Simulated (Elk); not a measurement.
# Electronic structure of magnetic GdNi2

How do the spin channels of GdNi2 fill?

Main program and level: Elk 11.2.3 (patched build); PBE with U = 6.00 eV on Gd f; all-electron APW+lo, Dirac cores, scalar-relativistic bands.

## 1. The structure

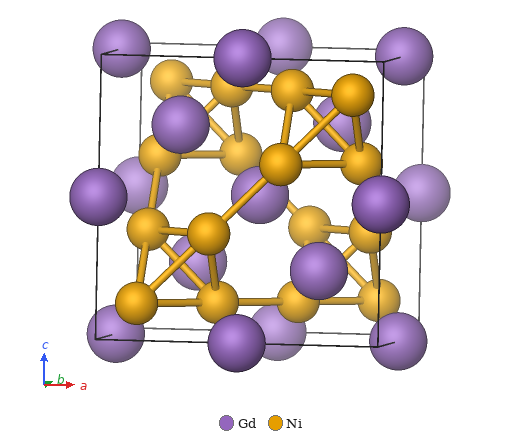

The starting structure, seen slightly off an axis (gadolinium purple, nickel orange). This picture shows the conventional cell, with its axes. Some periodic images of atoms are drawn too.

The cell comes from a database of computed structures and need not be the stable phase.

## 2. Ground-state run

Bands and densities of states are read from a converged potential, so the magnetic state comes first.

This is the lowest of the starts that converged (ferro ++++++).

Moments are seeded by fields in the spheres (the last three columns under atoms), set against the wanted direction and reduced each loop.

Contents of elk.in:

```
tasks
  0

xctype
  20

rgkmax
  7.0

nempty
  8

swidth
  0.001837

reducebf
  0.6

epsengy
  1e-05

maxscl
  100

lmaxi
  3

lmaxo
  10

lmaxapw
  10

spinpol
  .true.

sppath
  './'

avec
  0.00000000000 6.75213393034 6.75213393034
  6.75213393034 0.00000000000 6.75213393034
  6.75213393034 6.75213393034 0.00000000000

atoms
  2
  'Gd.in'
  2
  0.0000000000 0.0000000000 0.0000000000   0.000000 0.000000 -0.500000
  0.2500000000 0.2500000000 0.2500000000   0.000000 0.000000 -0.500000
  'Ni.in'
  4
  0.6250000000 0.6250000000 0.6250000000   0.000000 0.000000 -0.100000
  0.1250000000 0.6250000000 0.6250000000   0.000000 0.000000 -0.100000
  0.6250000000 0.1250000000 0.6250000000   0.000000 0.000000 -0.100000
  0.6250000000 0.6250000000 0.1250000000   0.000000 0.000000 -0.100000

ngridk
  8 8 8

dft+u
  1 1
  1 3 0.220496 0.000000
```

Started as:

```bash
OMP_NUM_THREADS=16 elk
```

Numbers of over 12 decimals in the logs are rounded to 6 here.

The log of the run:

```text
Warning(init1): few empty states an atom for a second variation :    8.000000000
 they are its basis, with spin, DFT+U, afieldc (12 by default), in Hartree-Fock and RDMFT; 30 and more for pressures
Warning(gndstate): core states of species 2 leak from the muffin-tin :   0.3399127267E-03

--- INFO.OUT ---
┌─────────────────────────┐
│ Elk code version 11.2.3 │
└─────────────────────────┘

All units are atomic (Hartree, Bohr, etc.)

┌─────────────────────────────────────────────────┐
│ Ground-state run starting from atomic densities │
└─────────────────────────────────────────────────┘

Lattice vectors :
   0.000000000       6.752133930       6.752133930
   6.752133930       0.000000000       6.752133930
   6.752133930       6.752133930       0.000000000

Species : 1 (Gd)
 parameters loaded from : Gd.in
 name : gadolinium
 nuclear charge    :   -64.00000000
 electronic charge :    64.00000000
 atomic mass :    286649.2145
 muffin-tin radius :    2.800000000
 number of radial points in muffin-tin :   1393
 inner part over the whole radius :   0.9992705866E-02
 number on inner part of muffin-tin    :    998
 approximate nuclear radius :   0.9600684756E-04
 number of mesh points to nuclear radius :    511
 atomic positions (lattice), magnetic fields (Cartesian) :
  1 :   0.37500000  0.37500000  0.37500000    0.00000000  0.00000000 -0.50000000
  2 :  -0.37500000 -0.37500000 -0.37500000    0.00000000  0.00000000 -0.50000000

Species : 2 (Ni)
 parameters loaded from : Ni.in
 name : nickel
 nuclear charge    :   -28.00000000
 electronic charge :    28.00000000
 atomic mass :    106991.5231
 muffin-tin radius :    2.362239845
 number of radial points in muffin-tin :    993
 inner part over the whole radius :   0.9990833838E-02
 number on inner part of muffin-tin    :    701
 approximate nuclear radius :   0.7325707712E-04
 number of mesh points to nuclear radius :    335
 atomic positions (lattice), magnetic fields (Cartesian) :
  1 :   0.00000000  0.00000000  0.00000000    0.00000000  0.00000000 -0.10000000
  2 :   0.50000000  0.00000000  0.00000000    0.00000000  0.00000000 -0.10000000
  3 :   0.00000000  0.50000000  0.00000000    0.00000000  0.00000000 -0.10000000
  4 :   0.00000000  0.00000000  0.50000000    0.00000000  0.00000000 -0.10000000

Total number of atoms per unit cell :    6
Total muffin-tin volume :    404.7664275
 ratio of muffin-tin to unit cell volume :   0.6574327639

Spin treatment :
 spin-polarised
 global magnetic field (Cartesian) :    0.000000000       0.000000000       0.000000000
 collinear magnetisation in z-direction

Number of Bravais lattice symmetries :   48
Number of crystal symmetries         :   48
Crystal has inversion symmetry
Real symmetric eigensolver will be used

k-point grid :      8     8     8
k-point offset :    0.000000000       0.000000000       0.000000000
k-point set is reduced with full crystal symmetry group
Total number of k-points :       29

Muffin-tin radius times maximum |G+k| :    7.000000000
 using average radius
Maximum |G+k| for APW functions       :    2.790890648
Maximum (1/2)|G+k|²                   :    3.894535306
Maximum |G| for potential and density :    12.00000000
Constant for pseudocharge density :    8
 order of it for each species :   15  15
 order of it for pair densities of each species (exact exchange by exxq0 0: 19) :   12   8
Radial integration step length :    1

G-vector grid sizes :     40    40    40
Number of G-vectors :    18053

Maximum angular momentum used for
 APW functions            :   10
 outer part of muffin-tin :   10
 inner part of muffin-tin :    3

Number of empty states         :     48
Total number of valence states :    198
Total number of core states    :    140

Third-order local-orbitals added for an l without core states : T
Total number of local-orbitals :    156

Exchange-correlation functional :     20     0     0
 Perdew-Burke-Ernzerhof, Phys. Rev. Lett. 77, 3865 (1996)
 gradient requirement :    1
 generalised gradient approximation (GGA)

DFT+U calculation
 fully localised limit (FLL)
 see Phys. Rev. B 52, R5467 (1995)
 species : 1 (Gd), l = 3, U =   0.22049600, J =   0.00000000

Smearing type :    3
 Fermi-Dirac
Smearing width :   0.1837000000E-02
Effective electronic temperature (K) :    580.0787206

Mixing type :    3
 Broyden mixing, J. Phys. A: Math. Gen. 17, L317 (1984)

Kohn-Sham potential initialised from atomic data

┌──────────────────────────────┐
│ Self-consistent loop started │
└──────────────────────────────┘

┌─────────────────┐
│ Loop number : 1 │
└─────────────────┘

Energies :
 Fermi                       :     0.189942
 sum of occupied eigenvalues :     -17401.579253707
 electron kinetic            :      30783.616787178
 core electron kinetic       :      29724.571609401
 Coulomb                     :     -58673.100539785
 Coulomb potential           :     -47177.036627519
 nuclear-nuclear             :     -3254.3769503296
 electron-nuclear            :     -63754.090294709
 Hartree                     :      8335.3667052543
 Madelung                    :     -35084.582226025
 xc potential                :     -1006.8214625505
 xc effective B-field        :     -1.363629
 external B-field            :      0.000000
 exchange                    :     -743.13767986731
 correlation                 :     -12.669538744492
 DFT+U                       :      1.508082
 electron entropic           :    -0.14874292986451E-02
 total energy                :     -28643.784376998
 (external B-field energy excluded from total)

Density of states at Fermi energy :    135.8408621
 (states/Hartree/unit cell)

Estimated indirect band gap :   0.3251028213E-03
 from k-point 13 to k-point 22
Estimated direct band gap   :   0.1573001161E-02
 at k-point 13

Charges :
 core                        :    140.0000000
 valence                     :    100.0000000
 interstitial                :    6.031497855
 muffin-tins (core leakage)
  species : 1 (Gd)
   atom 1                    :    61.96001705     (  0.1041067225E-04)
   atom 2                    :    61.96001705     (  0.1041067225E-04)
  species : 2 (Ni)
   atom 1                    :    27.51211701     (  0.3380072097E-03)
   atom 2                    :    27.51211701     (  0.3380072097E-03)
   atom 3                    :    27.51211701     (  0.3380072097E-03)
   atom 4                    :    27.51211701     (  0.3380072097E-03)
 total in muffin-tins        :    233.9685021
 total calculated charge     :    239.9986286
 total charge                :    240.0000000
 error                       :   0.1371398620E-02

Moments :
 interstitial                :  -0.1122688035
 muffin-tins
  species : 1 (Gd)
   atom 1                    :    6.851778018
   atom 2                    :    6.851778018
  species : 2 (Ni)
   atom 1                    :   0.8077450525
   atom 2                    :   0.8077450525
   atom 3                    :   0.8077450525
   atom 4                    :   0.8077450525
 total in muffin-tins        :    16.93453625
 total moment                :    16.82226744

[... earlier loops left out ...]

┌──────────────────┐
│ Loop number : 22 │
└──────────────────┘

Energies :
 Fermi                       :     0.320473
 sum of occupied eigenvalues :     -17377.482879598
 electron kinetic            :      30781.746610204
 core electron kinetic       :      29725.792407872
 Coulomb                     :     -58672.443537708
 Coulomb potential           :     -47173.977008078
 nuclear-nuclear             :     -3254.3769503296
 electron-nuclear            :     -63756.121169876
 Hartree                     :      8338.0545824981
 Madelung                    :     -35085.455033669
 xc potential                :     -983.86959434056
 xc effective B-field        :     -1.382887
 external B-field            :      0.000000
 exchange                    :     -742.63857584222
 correlation                 :     -12.670448838762
 DFT+U                       :      1.535955
 electron entropic           :    -0.80020512807985E-03
 total energy                :     -28644.470797508
 (external B-field energy excluded from total)

Density of states at Fermi energy :    68.97475327
 (states/Hartree/unit cell)

Estimated indirect band gap :   0.2313023736E-03
 from k-point 9 to k-point 13
Estimated direct band gap   :   0.1371088996E-02
 at k-point 3

Charges :
 core                        :    140.0000000
 valence                     :    100.0000000
 interstitial                :    6.256967267
 muffin-tins (core leakage)
  species : 1 (Gd)
   atom 1                    :    62.32809605     (  0.9949420772E-05)
   atom 2                    :    62.32809605     (  0.9949420772E-05)
  species : 2 (Ni)
   atom 1                    :    27.27171016     (  0.3399127267E-03)
   atom 2                    :    27.27171016     (  0.3399127267E-03)
   atom 3                    :    27.27171016     (  0.3399127267E-03)
   atom 4                    :    27.27171016     (  0.3399127267E-03)
 total in muffin-tins        :    233.7430327
 total calculated charge     :    239.9986202
 total charge                :    240.0000000
 error                       :   0.1379775476E-02

Moments :
 interstitial                :   0.3611957254
 muffin-tins
  species : 1 (Gd)
   atom 1                    :    7.205372486
   atom 2                    :    7.205372486
  species : 2 (Ni)
   atom 1                    :  -0.1456608324
   atom 2                    :  -0.1456608324
   atom 3                    :  -0.1456608324
   atom 4                    :  -0.1456608324
 total in muffin-tins        :    13.82810164
 total moment                :    14.18929737

┌──────────────────────────────┐
│ Self-consistent loop stopped │
└──────────────────────────────┘

Warning : core states of species 2 leak from the muffin-tin :   0.3399127267E-03

Wrote STATE.OUT
```

Run time: 8.3 min. Hardware: 16 threads of Arm Neoverse V2, shared host; peak memory 3.8 GiB.

Spin moment in the muffin-tin sphere by atom:

```csv
atom,spin moment in the muffin-tin sphere (μB)
Gd1,7.21
Gd2,7.21
Ni3,-0.15
Ni4,-0.15
Ni5,-0.15
Ni6,-0.15
```

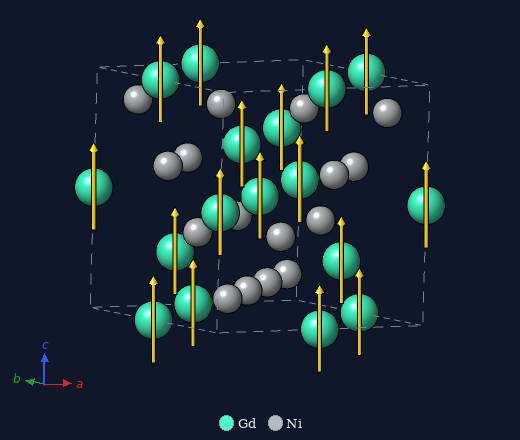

Spin moment in the muffin-tin sphere as arrows, the longest 7.21 μB. Up and down stand for the sign. Arrows give size and sign along the axis of quantisation, drawn up and down the page. Some periodic images of atoms are drawn too.

Read from the output:

| Item | Value |
| --- | --- |
| density of states at the Fermi level | 2.535 states/eV/cell |
| moment between the spheres | 0.3612 μB |
| magnetization | 14.19 μB |
| final state | ferromagnetic |

The moments seeded on 4 Ni atoms fell under 0.15 μB.

## 3. Levels along a path and on the mesh

The potential is kept. Point names follow a standard table for this cell's lattice and can differ from other conventions. The density of states is interpolated from the levels on the mesh (so its value at the Fermi level can differ from the smeared one of the ground-state run), and the bands are solved anew along a path of special points.

Contents of elk.in:

```
tasks
  10
  20
  15
  33
  73

xctype
  20

rgkmax
  7.0

nempty
  8

swidth
  0.001837

reducebf
  0.6

epsengy
  1e-05

maxscl
  100

lmaxi
  3

lmaxo
  10

lmaxapw
  10

spinpol
  .true.

sppath
  './'

avec
  0.00000000000 6.75213393034 6.75213393034
  6.75213393034 0.00000000000 6.75213393034
  6.75213393034 6.75213393034 0.00000000000

atoms
  2
  'Gd.in'
  2
  0.0000000000 0.0000000000 0.0000000000   0.000000 0.000000 -0.000500
  0.2500000000 0.2500000000 0.2500000000   0.000000 0.000000 -0.000500
  'Ni.in'
  4
  0.6250000000 0.6250000000 0.6250000000   0.000000 0.000000 -0.000100
  0.1250000000 0.6250000000 0.6250000000   0.000000 0.000000 -0.000100
  0.6250000000 0.1250000000 0.6250000000   0.000000 0.000000 -0.000100
  0.6250000000 0.6250000000 0.1250000000   0.000000 0.000000 -0.000100

ngridk
  8 8 8

dft+u
  1 1
  1 3 0.220496 0.000000

wplot
  300 60 1
  -0.35000 0.25000

plot1d
  7 84
  0.00000000 0.00000000 0.00000000
  0.50000000 0.00000000 0.50000000
  0.62500000 0.25000000 0.62500000
  0.37500000 0.37500000 0.75000000
  0.00000000 0.00000000 0.00000000
  0.50000000 0.50000000 0.50000000
  0.50000000 0.25000000 0.75000000

plot3d
  0 0 0
  1 0 0
  0 1 0
  0 0 1
  26 26 26
```

Started as:

```bash
OMP_NUM_THREADS=16 elk
```

The log of the run:

```text
┌─────────────────────────────────┐
│ Elk code version 11.2.3 started │
└─────────────────────────────────┘

Info(readinput): the functional depends on the density's gradient
 muffin-tin radial points multiplied by    2.00000
 (not where nrmtscf is given)

┌───────────────────┐
│ Current task : 10 │
└───────────────────┘
Info(checkmt): changed muffin-tin radius of species 2 (Ni) from   2.4000 to   2.3622

Info(findsymcrys): atomic basis shift (lattice) :
  0.3750000000      0.3750000000      0.3750000000
See GEOMETRY.OUT for new atomic positions

Info(writedos):
 Total density of states written to TDOS.OUT

 Partial density of states written to PDOS_Sss_Aaaaa.OUT
 for all species and atoms

 Spin-quantisation axis :    0.000000000       0.000000000       1.000000000

 Eigenvalues of a random matrix symmetrised with the site
 symmetries in the Yₗₘ basis written to ELMIREP.OUT for all
 species and atoms. Degenerate eigenvalues correspond to
 irreducible representations of each site symmetry group

 Interstitial density of states written to IDOS.OUT

 Fermi energy is at zero in plots

 DOS units are states/Hartree/unit cell

┌───────────────────┐
│ Current task : 20 │
└───────────────────┘

Info(bandstr):
 Band structure plot written to BAND.OUT

 Fermi energy is at zero in plot

 Vertex location lines written to BANDLINES.OUT

┌───────────────────┐
│ Current task : 15 │
└───────────────────┘

Warning(init1): few empty states an atom for a second variation :    8.000000000
 they are its basis, with spin, DFT+U, afieldc (12 by default), in Hartree-Fock and RDMFT; 30 and more for pressures

Info(writelsj):
 muffin-tin L, S and J expectation values written to LSJ.OUT

┌───────────────────┐
│ Current task : 33 │
└───────────────────┘

Info(rhoplot): 3D density plot written to RHO3D.OUT

┌───────────────────┐
│ Current task : 73 │
└───────────────────┘

Info(vecplot):
 3D magnetisation density written to MAG3D.OUT

┌──────────────────┐
│ Elk code stopped │
└──────────────────┘
```

The job ended after 4.7 min (16 threads; peak memory 6.3 GiB; 24 min of CPU time).

The electronic bands at the labelled points (eV, zero at the Fermi level; # counts the bands kept):

```csv
point,up #36,up #37,up #38,up #39,down #22,down #23,down #24,down #25
Γ,-0.28,-0.28,0.02,0.02,-0.20,-0.20,0.33,0.33
X,-0.87,-0.16,-0.16,1.15,-1.03,0.17,0.17,1.36
U,-0.62,-0.25,0.27,0.81,-0.80,-0.23,0.67,1.05
K,-0.62,-0.25,0.27,0.81,-0.80,-0.23,0.67,1.05
Γ,-0.28,-0.28,0.02,0.02,-0.20,-0.20,0.33,0.33
L,0.02,0.30,0.30,0.59,-0.20,0.68,0.80,0.80
W,-0.68,-0.07,-0.07,1.15,-0.85,0.03,0.03,1.50
```

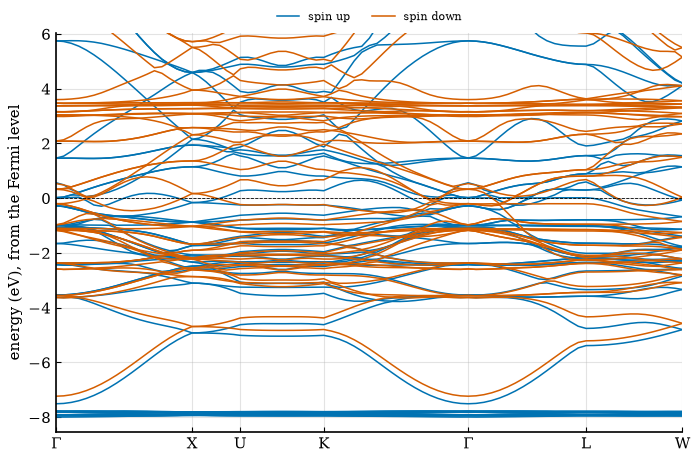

Electronic bands along the path; the two colours are the two spins.

The density of states has structure finer than the step of the table below, so its rows give means over 1 eV, whole bins alone (the curve runs from -9.52 to 6.75 eV). Peaks (eV: height): up -7.9: 66.8, -2.3: 13.7; down -2.4: 12.1, -1.2: 14.1, 3.0: 18.8, 3.4: 28.7; Gd1 f up -7.9: 33.1; Gd1 f down 3.4: 13.7; Ni3 d up -2.3: 2.79, -1.6: 1.61, -1.1: 2.67, -0.8: 1.88.

Table of density of states by energy, zero at the Fermi level; means over each step; values in states/eV/cell:

```csv
energy (eV),up,down,Gd1 f up,Gd1 f down,Ni3 d up,Ni3 d down
-9,0,0,0,0,0,0
-8,14.0,0,6.93,0,0.00359,0
-7,0.133,0.0726,8.2e-4,3.3e-5,5.4e-4,4.7e-4
-6,0.419,0.317,0.00107,1.8e-4,0.00443,0.00421
-5,0.781,0.645,0.00129,3.5e-4,0.0156,0.0154
-4,1.60,1.26,0.00376,0.00190,0.137,0.104
-3,3.49,4.77,0.00964,0.0105,0.559,0.842
-2,8.96,8.48,0.0178,0.0183,1.73,1.70
-1,6.08,6.07,0.00983,0.0145,1.32,1.35
0,2.70,1.73,0.00644,0.00911,0.418,0.259
1,3.37,2.73,0.00960,0.0563,0.322,0.228
2,1.56,2.75,0.00710,0.133,0.101,0.124
3,0.947,11.8,0.00865,5.25,0.0522,0.0709
4,1.01,3.40,0.00993,1.28,0.0443,0.0384
5,1.62,0.858,0.0117,0.0714,0.0521,0.0270
6,1.11,1.57,0.00871,0.0518,0.0311,0.0447
```

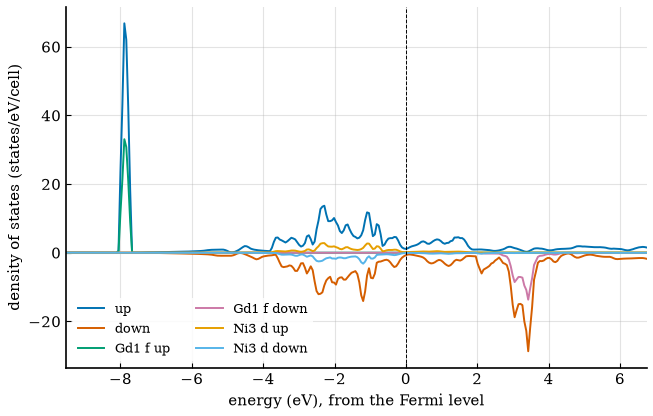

Density of states against energy. Down spins are drawn negative.

## 4. Summary of results

```yaml
state: ferromagnetic
largest_moment: 7.21 μB
```

What this shows: Right at the Fermi level (the table gives means over its steps) the density of states is 1.1 states/eV a cell for spin up and 0.72 for spin down. Within the window shown, the centres of the Gd1 f states of the two spins lie 11 eV apart, a rough measure of the splitting of the spins, to which the U adds. The state is the lowest of the starts that converged. These are Kohn–Sham levels without spin–orbit coupling. The f shell is half filled, so the spin-only picture is fair.

[Logs and program files are shortened in this print: banners, set-up blocks, solver, clock and traceback lines can be left out without a mark of their own.]

[Logs are printed without paths, hosts, clocks, repeated set-up lines and the standing remarks that a program may print on its own settings, such as how far it seeks lower states.]

[Hosts, paths, dates, database ids (printed as entryN), source tags and the programs' standing remarks are cut or masked in the printed files.]

[Where a cell is said to come from a database of computed structures, the database is the Materials Project.]
